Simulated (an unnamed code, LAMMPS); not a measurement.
# Li+ FSI- in diglyme and tetrahydrofuran at 350 K (144 atoms): cost and accuracy of settings

One fixed geometry of Li+ FSI- in diglyme and tetrahydrofuran at 350 K (144 atoms) is solved on a ladder of settings. A setting counts as converged where the r.m.s. difference of forces stays under 1 % of the r.m.s. force.

Main program and level: unnamed code; Kohn-Sham DFT, PBE+D3(BJ), PAW (set soft_2), plane waves.

**1. The starting structure**

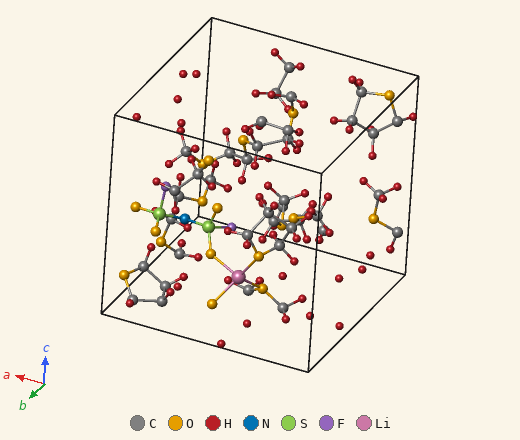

Start, viewed from a free direction; carbon grey, oxygen orange, hydrogen red, nitrogen blue, sulfur green, fluorine purple, lithium pink. Bonds to atoms that aren't drawn are left out. Some periodic images of atoms are drawn too.

The cell holds 144 atoms: 38 C, 18 O, 82 H, 1 N, 2 S, 2 F and 1 Li. Cell: a = 11.565 Å, b = 11.565 Å, c = 11.565 Å, α = 90.0°, β = 90.0°, γ = 90.0°. 3 diglyme, 5 tetrahydrofuran, 1 Li+, 1 FSI- placed at random, at 1.02 g/cm³; overlaps pushed apart, then 10 ps at 550 K with Joung-Cheatham ions (J. Phys. Chem. B 112, 9020 (2008)); MMFF94 bonds, angles, torsions, charges and radii (Halgren, J. Comput. Chem. 17, 490 (1996)) in harmonic and 12-6 forms; charges of ions scaled by 0.8. Snapshot after 30 ps at 350 K and fixed volume.

Before any run, some limits are plain. The network of contacts between molecules at the start is that of the classical potential that made the cell, and needn't be the one that DFT or experiment would give. The density was typed from a rule of thumb and may lie off the real one at this temperature. Only the Γ point is sampled, in a cell whose shortest periodic width is 12 Å.

**2. The classical run that made the cell**

A classical potential makes the cell.

This step: classical MD, Joung-Cheatham ions (J. Phys. Chem. B 112, 9020 (2008)); MMFF94 bonds, angles, torsions, charges and radii (Halgren, J. Comput. Chem. 17, 490 (1996)) in harmonic and 12-6 forms; charges of ions scaled by 0.8 (LAMMPS 22 Jul 2025 - Update 4).

in.lmp reads:

```
# Li+ FSI- in diglyme and tetrahydrofuran
units real
atom_style full
boundary p p p
bond_style harmonic
angle_style harmonic
dihedral_style opls
improper_style harmonic
special_bonds lj 0 0 0.5 coul 0 0 0.75
read_data data.lmp
neigh_modify delay 0 every 1 check yes one 4000
comm_modify cutoff 12.0
timestep 0.5
thermo_style custom step time temp pe press density
thermo_modify norm yes
# push overlapping molecules apart
pair_style soft 2.6
pair_coeff * * 0.0
variable a equal ramp(1,60)
fix ad all adapt 1 pair soft a * * v_a
velocity all create 550 793565 mom yes dist gaussian
fix lim all nve/limit 0.03
fix lan all langevin 550 550 50 793566 zero yes
thermo 1000
run 3000 post no
unfix ad
pair_style lj/cut/coul/long 9.0
pair_modify mix arithmetic tail yes
pair_coeff 1 1 0.0678 3.3680   # C
pair_coeff 2 2 0.0763 3.0430   # O
pair_coeff 3 3 0.0216 2.5400   # H
pair_coeff 4 4 0.0721 3.5530   # N
pair_coeff 5 5 0.2681 3.4180   # S
pair_coeff 6 6 0.0763 3.0960   # O
# [... 20 lines left out ...]
compute msd all msd com yes
thermo 7500
fix md all nvt temp 350 350 100
run 30000 post no
print "== T350: mean square displacement over the hold $(c_msd[4]:%.2f) A^2"
unfix md
uncompute msd
write_dump all custom T350.dump id type xs ys zs modify sort id
```

Started as:

```
$ lmp -in in.lmp -log none -nocite
```

Numbers of over 12 decimals in the logs are rounded to 6 here.

Log:

```text
LAMMPS (22 Jul 2025 - Update 4)
Reading data file ...
  orthogonal box = (0 0 0) to (11.56491 11.56491 11.56491)
  144 atoms
  orthogonal box = (0 0 0) to (11.56491 11.56491 11.56491)
  139 bonds
  255 angles
  279 dihedrals
   Step          Time           Temp          PotEng         Press         Density
         0   0              550            0.71330129    -1088.1382      1.0200011
      1000   500            472.77677      2.0622731      15589.745      1.0200011
      2000   1000           509.45711      2.1403665      16860.854      1.0200011
      3000   1500           465.25269      1.9530812      13480.911      1.0200011
PPPM initialization ...
  G vector (1/distance) = 0.28335997
  grid = 6 6 6
  estimated relative force accuracy = 2.9156656e-05
   Step          Time           Temp          PotEng         Press         Density
[... 14 lines left out ...]
      2000   1000           518.51453      0.79529938     1160.8071      1.0200011
   Step          Time           Temp          PotEng         Press         Density
      2000   1000           518.51453      0.79529938     1160.8071      1.0200011
[... 5 lines left out ...]
   Step          Time           Temp          PotEng         Press         Density
[... 4 lines left out ...]
   Step          Time           Temp          PotEng         Press         Density
[... 2 lines left out ...]
     30000   29000          306.88894      0.38251351    -1417.8844      1.0200011
     37500   36500          348.64102      0.46583348    -1111.5927      1.0200011
     45000   44000          352.93773      0.5406292      1871.8398      1.0200011
     47000   46000          358.4657       0.47075608     7661.7201      1.0200011
== T350: mean square displacement over the hold 20.73 A^2
```

The input also reads data.lmp (atoms, bonds and types; not printed here).

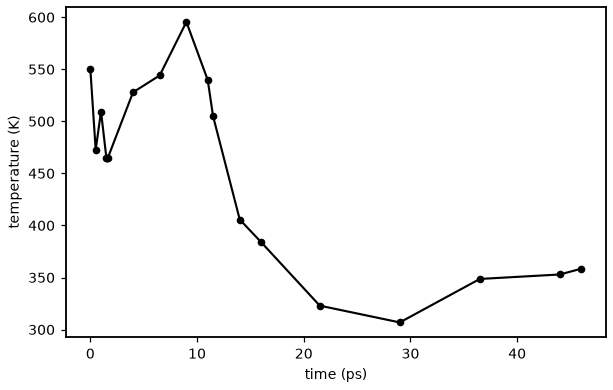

Temperature against time.

**3. Plane-wave single point**

The first run fixes the reference, at a cutoff of 420 eV.

input.yaml reads:

```yaml
crystal:
  lattice:
    - [11.56491, 0.0, 0.0]
    - [0.0, 11.56491, 0.0]
    - [0.0, 0.0, 11.56491]
  atoms:
    - { symbol: C, position: [0.10623, 0.10176, 0.42052] }
    - { symbol: O, position: [0.12328, 0.10409, 0.29674] }
    - { symbol: C, position: [0.02652, 0.05602, 0.23418] }
    - { symbol: C, position: [0.90837, 0.10737, 0.26158] }
    - { symbol: O, position: [0.89111, 0.21952, 0.21495] }
    - { symbol: C, position: [0.96889, 0.30441, 0.25882] }
    - { symbol: C, position: [0.94552, 0.42305, 0.20976] }
    - { symbol: O, position: [0.98402, 0.43108, 0.08751] }
    - { symbol: C, position: [0.92058, 0.36364, 0.01246] }
    - { symbol: H, position: [0.05484, 0.02535, 0.43961] }
    - { symbol: H, position: [0.18906, 0.08998, 0.46066] }
    - { symbol: H, position: [0.05686, 0.17304, 0.45171] }
    - { symbol: H, position: [0.05396, 0.05919, 0.14159] }
    - { symbol: H, position: [0.02677, 0.96043, 0.25706] }
    - { symbol: H, position: [0.84349, 0.06023, 0.21682] }
    - { symbol: H, position: [0.88822, 0.11477, 0.35258] }
    - { symbol: H, position: [0.05028, 0.28414, 0.22287] }
    - { symbol: H, position: [0.9706, 0.29474, 0.3504] }
    - { symbol: H, position: [0.85479, 0.44875, 0.20574] }
    - { symbol: H, position: [0.99992, 0.47995, 0.26216] }
    - { symbol: H, position: [0.94954, 0.39088, 0.9228] }
    - { symbol: H, position: [0.95139, 0.27764, 0.01518] }
    - { symbol: H, position: [0.82604, 0.37555, 0.02931] }
    - { symbol: C, position: [0.87835, 0.46599, 0.59055] }
    - { symbol: O, position: [0.82947, 0.38549, 0.50204] }
    - { symbol: C, position: [0.7403, 0.30495, 0.54444] }
    - { symbol: C, position: [0.62719, 0.37398, 0.57952] }
    - { symbol: O, position: [0.6344, 0.41215, 0.6932] }
    - { symbol: C, position: [0.53778, 0.47756, 0.72373] }
    - { symbol: C, position: [0.4299, 0.39703, 0.75143] }
    - { symbol: O, position: [0.4493, 0.31238, 0.83367] }
    - { symbol: C, position: [0.44079, 0.36594, 0.94612] }
    [... 106 atom lines left out ...]
    - { symbol: F, position: [0.58215, 0.59865, 0.36031] }
    - { symbol: S, position: [0.85287, 0.7748, 0.43542] }
    - { symbol: O, position: [0.9745, 0.75815, 0.42661] }
    - { symbol: O, position: [0.81571, 0.88926, 0.41451] }
    - { symbol: F, position: [0.83725, 0.76051, 0.57096] }
    - { symbol: Li, position: [0.43111, 0.8364, 0.27209] }
kpoints:
  mp_grid: { grid: [1, 1, 1] }
hamiltonian:
  xc: pbe
  dispersion: d3bj
scf:
  occupations: { method: fixed }
output:
  forces: true
  stress: true
  populations: true
  dos:
    method: { smearing: { sigma: 0.15 } }
    de: 0.1
    projected: { site_lists: { C: [C], F: [F], H: [H], Li: [Li], "N": ["N"] } }
  eigenvalues: true
  write_density: true
  write_potential: true
  volumetric_format: npy
```

Started as:

```
$ dft run input.yaml --threads 4 --pin off --max-ram 8192MiB --backend cpu --events-out ev --progress --plain --runs-dir out
```

Log:

```text
Engine: dft, aarch64-unknown-linux-gnu
Pseudopotentials: kind: paw
Pseudopotential: C, paw, valence charge 4, recommended cutoff 420 eV (normal), C.paw
Pseudopotential: O, paw, valence charge 6, recommended cutoff 420 eV (normal), O.paw
Pseudopotential: H, paw, valence charge 1, recommended cutoff 420 eV (normal), H.paw
Pseudopotential: N, paw, valence charge 5, recommended cutoff 420 eV (normal), N.paw
Pseudopotential: S, paw, valence charge 6, recommended cutoff 420 eV (normal), S.paw
Pseudopotential: F, paw, valence charge 7, recommended cutoff 420 eV (normal), F.paw
Pseudopotential: Li, paw, valence charge 3, recommended cutoff 420 eV (normal), Li.paw
[... 5 lines on functional and potentials left out ...]
Crystal: 144 atoms, lattice volume = 1546.774 Å³
Basis set: ecut = 420 eV, 30215 PW (Γ), exchange–correlation on 160×160×160 points (8 copies of the dense FFT grid, shifted against one another)
Bands: 332, of which v1, the nominal top of the filled ones, is band 188 counted from 1 (187 counted from 0)
Symmetry: 1 space group operations
Space group: P1 (ITA 1), of the structure as read, at distance tolerance 1.2e-4 Å
k-points: 1
[... 15 lines on functional and potentials left out ...]
Initial density: superposition of atomic densities (neutral atoms: chi_scale 0, normalization atom), corrected by the library's trained network
Initial wavefunctions: pseudopotential atomic-orbital guess
Functional: x = pbe(κ = 0.804, μ = 0.219515), c = pbe(β = 0.066725)
SCF iter   1: F=—  HF=-25060.365622 eV  |F-HF|=—  |Δ(HF+E_count)|=         —  Δρ=6.28e-3  dr2=1.05e0  ethr=1.77e-3  ⟨swp⟩=4.0  Hψ=1256  notcnv=0  defer=141
preconditioner: auto → Resta (q_TF=auto, 2.155 Å⁻¹)  ε∞=2.3  [insulator: Δε(μ)=4.252 eV  Ē_g=15.582 eV  n_scr=250 (ndim 8)  ℏωp=17.8 eV  f_vac=0.284  ε∞_Penn≈2.3]
SCF iter   2: F=—  HF=-25060.089364 eV  |F-HF|=—  |Δ(HF+E_count)|=   2.76e-1  Δρ=3.40e-3  dr2=2.22e-1  ethr=2.79e-4  ⟨swp⟩=2.0  Hψ=423  notcnv=0  defer=139
SCF iter   3: F=—  HF=-25060.059558 eV  |F-HF|=—  |Δ(HF+E_count)|=   2.98e-2  Δρ=1.55e-3  dr2=6.02e-2  ethr=5.91e-5  ⟨swp⟩=3.0  Hψ=376  notcnv=0  defer=142
SCF iter   4: F=—  HF=-25060.048471 eV  |F-HF|=—  |Δ(HF+E_count)|=   1.11e-2  Δρ=5.80e-4  dr2=7.66e-3  ethr=1.60e-5  ⟨swp⟩=3.0  Hψ=568  notcnv=0  defer=142
SCF iter   5: F=—  HF=-25060.047494 eV  |F-HF|=—  |Δ(HF+E_count)|=   9.77e-4  Δρ=2.39e-4  dr2=9.33e-4  ethr=2.04e-6  ⟨swp⟩=2.0  Hψ=372  notcnv=0  defer=142
SCF iter   6: F=—  HF=-25060.047501 eV  |F-HF|=—  |Δ(HF+E_count)|=   7.14e-6  Δρ=1.50e-4  dr2=2.98e-4  ethr=2.48e-7  ⟨swp⟩=2.0  Hψ=383  notcnv=0  defer=142
SCF iter   7: F=—  HF=-25060.047447 eV  |F-HF|=—  |Δ(HF+E_count)|=   5.45e-5  Δρ=4.17e-5  dr2=2.61e-5  ethr=7.92e-8  ⟨swp⟩=2.0  Hψ=381  notcnv=0  defer=141
SCF iter   8: F=—  HF=-25060.047323 eV  |F-HF|=—  |Δ(HF+E_count)|=   1.24e-4  Δρ=1.49e-5  dr2=3.42e-6  ethr=6.93e-9  ⟨swp⟩=2.0  Hψ=518  notcnv=0  defer=139
SCF iter   9: F=—  HF=-25060.047323 eV  |F-HF|=—  |Δ(HF+E_count)|=   3.66e-8  Δρ=7.59e-6  dr2=7.98e-7  ethr=9.11e-10  ⟨swp⟩=2.0  Hψ=381  notcnv=0  defer=139
SCF iter  10: F=-25060.047323 eV  HF=-25060.047323 eV  |F-HF|=9.18e-9  |Δ(HF+E_count)|=   1.02e-7  Δρ=1.97e-6  dr2=6.58e-8  ethr=2.66e-11  ⟨swp⟩=22.0  Hψ=3345  notcnv=0
SCF 1 converged in 10 iterations: F = -25060.047323 eV  dr2 = 6.58e-8
  greatest PAW one-centre occupation: 1.000 electrons in one spin orbital (limit 2), on the Li atom at site 143 (counted from 0), in its partial waves of l = 0
WARN: The input density's exchange-correlation potential varies sharply where the density is thin. Do not read a vacuum level from v_tot or v_xc, or from such a field of the output density. On a cell that repeats whose density bears no net charge and no dipole along the vacuum's axis use v_es (v_loc + v_h of the components); [...]
SCF converged after 10 iterations
Free energy (F): -25060.047323 eV
Harris-Foulkes:  -25060.047323 eV  (|F-HF|=9.18e-9)
Internal energy: -25060.047323 eV  (E = F + TS)
E sigma→0 (E₀):  -25060.047323 eV
Fermi energy:    -0.206716 eV
--- Per-component energies (eV) ---
  E_band       = -3182.101518
  E_kinetic    = 8617.335140
  E_local      = -32838.915503  (includes V_loc(G=0)·N_el)
  E_nonlocal   = 2252.652481
  E_hartree    = 12660.914426
  E_xc         = -4328.598386
  E_vxc        = -5391.477253  (∫ρ·V_xc dr)
  E_paw        = -8425.099069  (= ΣΔE_a)
  E_vpaw       = -1143.455503  (= ΣTr[D̂ρ^β])
  E_aug_tail   = -0.066363  (compensation charges beyond the density's cutoff)
  E_ewald      = -2991.570502
  E_disp       = -6.699548  (pairwise vdW)
  E_smearing   = -0.000000  (= −TS)
  E_closure    = 0.000000  (closes the sum)
  Σ components = -25060.047323   (vs F -25060.047323, Δ=0.00e0)
--- Forces (eV/Å), atoms counted from 1 ---
  atom   1  C     -0.19221011    -1.41143965    -1.69127549
  atom   2  O     -0.00814228     0.53051415     0.55200906
  atom   3  C      0.84890263    -1.56150842     0.48867682
  atom   4  C      0.97577609     1.19570029    -0.80486179
  atom   5  O     -0.66264723     0.67759746    -0.52284991
  atom   6  C     -1.06391807    -0.33581633    -1.37812544
  atom   7  C      0.16094699    -0.61940998    -1.15125397
  atom   8  O      0.97440640     1.11915476     2.26840821
  atom   9  C     -0.16847185     0.96025271    -1.63556026
  atom  10  H     -0.20491299    -0.52975025     0.36062217
  atom  11  H      0.70297643     0.30456424     0.33597960
  atom  12  H     -0.22993119     1.17187783     0.43001352
  atom  13  H     -0.58929109     0.32889582     0.48592989
  atom  14  H     -0.40579362     0.74524433    -0.24999421
[...]
atom 143  F     -0.49910349    -0.27783776     1.25889791
  atom 144  Li     0.21977150     0.20889982     0.37168243
  max |Σ_I F_I| component: 1.28e-4 eV/Å
--- Stress (GPa, compression-positive) ---
        2.706589       0.427202       0.695975
        0.427203       4.137174       0.046161
        0.695975       0.046161       2.050847
  P = ⅓ Tr σ = 2.9649 GPa (29.649 kbar)
--- Band table (eV) ---
  k-point 0: bands = ["-44.7485", "-27.2455", "-26.5349", "-23.3770", [... 316 levels ...], "10.6516", "10.7197", "10.7849", "10.8473", "10.9128", "10.9260", "10.9765", "11.0266", "11.0648", "11.0813", "11.1271", "11.1545"]
--- Löwdin populations: 144 sites ---
  site symbol       q [e]
     0      C      4.2422
     1      O      6.3609
     2      C      4.0788
[...]
143     Li      2.2185
  spilling = 0.014596 (of n_electrons = 376.000000)
```

The job ended after 18 s (4 threads of Arm Neoverse V2, shared host; peak memory 1.9 GiB; 67 s of CPU time).

Reading the cycles: dr2 is the Hartree energy of the density residual (eV), the measure of convergence; HF is the Harris–Foulkes estimate of the energy, which meets the free energy F at convergence.

The program notes that the exchange-correlation potential is rough where the density is thin.

Numbers from this run:

```yaml
free_energy: -25060.0473 eV
free_energy_per_atom: -174.0281 eV/atom
scf_cycles: 10
pressure: 2.965 GPa
r_m_s_force_component: 0.976 eV/Å
longest_force: 5.135 eV/Å
fermi_energy: -0.2067 eV
spacing_of_highest_filled_and_lowest_empty_level: 3.728 eV
spilling_of_the_projection: 0.0146
```

The r.m.s. force component of 0.98 eV/Å and the pressure of 3.0 GPa set the scale for the differences below.

[end of part 1 of 3]

[Logs are printed without paths, hosts, clocks, repeated set-up lines and the standing remarks that a program may print on its own settings, such as how far it seeks lower states.]

[Hosts, paths, dates, database ids (printed as entryN), source tags and the programs' standing remarks are cut or masked in the printed files.]

[The MMFF94 radii named for the starting cell were scaled by 0.96; in molecules described by MMFF94, hydrogen bound to N, O or S took a small fixed 12-6 site in their place.]
